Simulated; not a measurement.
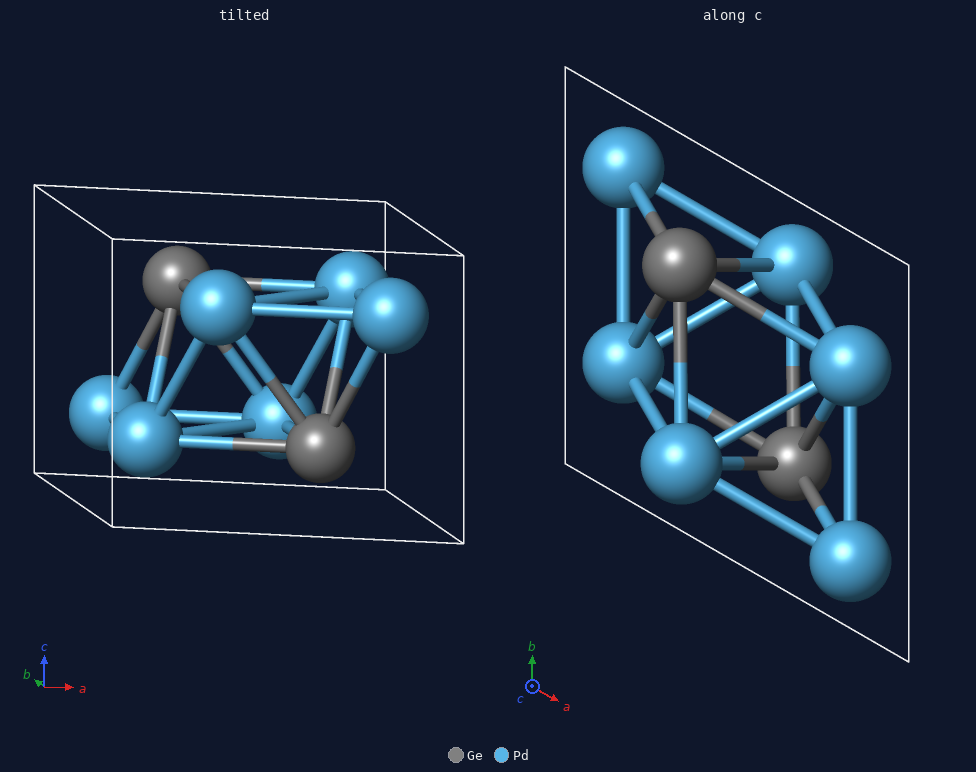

Drawn in the ball-and-stick manner and seen slightly off an axis and along the c axis. One conventional unit cell is framed, with atoms on its boundary repeated. Cell: a = 5.62 Å, b = 5.62 Å, c = 4.44 Å, α = 90.00°, β = 90.00°, γ = 120.00°.

It goes back to a structure type filled with these elements by a generator (whether the compound takes this form wasn't checked). Earlier steps of the study may have refined or changed the cell and positions. It was run through an electronic-structure code as a DFT input.

> What can be read from this drawing?

Chemical formula GePd3. The lattice is primitive hexagonal and the space group P6_3/mmc (No. 194). Counting shared atoms by their share gives 2 Ge, 6 Pd, or 8 atoms. The neighbours of Ge are twelve Pd in an anticuboctahedral arrangement at about 2.7 to 2.8 Å. Pd is linked to eight Pd and four Ge in an anticuboctahedral arrangement (about 2.8 to 2.9 Å to Pd, 2.7 to 2.8 Å to Ge). The bonds build a three-dimensional framework.

Results below were computed with an electronic-structure code, DFT PBE, scalar-relativistic, plane waves, PAW; the settings were cutoff 420 eV, 12×12×8 k-mesh, Gaussian smearing of 0.1 eV, no spin polarisation.

> Predict the gap.

A metal: bands cross the Fermi level.

> State the Bader charges by element.

Ge +0.49 e; Pd -0.16 e.

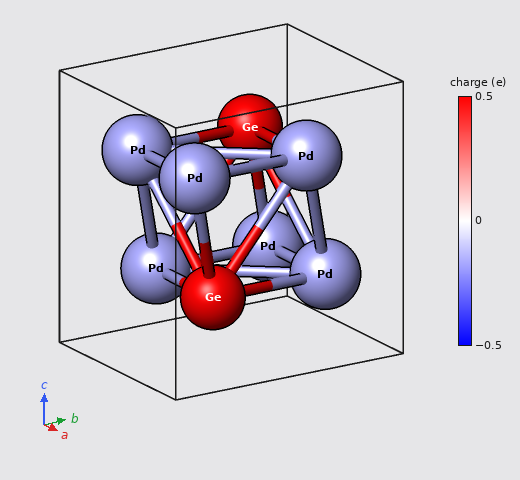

The atoms coloured by those charges. The run's cell of 8 atoms is drawn.

> Has the structure come to rest?

Yes. All forces vanish to within 0.01 eV/Å. The pressure is 0.0 GPa, close to zero.

Time and hardware: the PBE single point behind this (8 atoms in its input) needed 3.5 min of wall time on one thread of Arm Neoverse V2, with a peak memory of 1.2 GiB. The command was `dft run input.yaml --threads 1 --pin off --max-ram 2560MiB --backend cpu --events-out ev --progress --plain --runs-dir out`. The host was shared, and the program was a development build.
